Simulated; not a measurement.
# Vibrational modes of SrGaSiH

SrGaSiH, trigonal, space group P3m1 (No. 156). Drawn are three of the zone-centre modes. The arrows give direction and relative size of each atom's displacement. Modes computed with LDA by linear response, at the computed lattice constants.

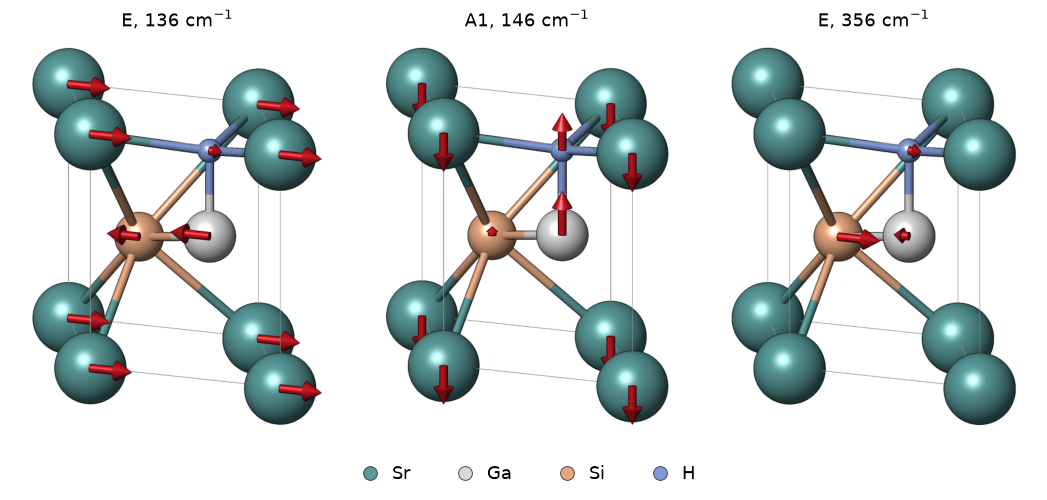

The E mode at 136 cm⁻¹ is twofold, so the motion can also point elsewhere; in it Sr has 52 % of the kinetic energy. The A1 mode at 146 cm⁻¹: Ga has 50 % of the kinetic energy. It absorbs infrared light. The E mode at 356 cm⁻¹ is twofold, so the motion can also point elsewhere; in it Si has 74 % of the kinetic energy. The electric field that a polar vibration sets up near the zone centre splits off a longitudinal mode at a higher frequency, which isn't drawn here.

Measured cost: 2.7 min on 2 threads of Intel Xeon 6975P-C (Granite Rapids), shared host (DFPT phonons, LDA, SrGaSiH, 4 atoms, k-mesh 12×12×8, cutoff 420 eV).
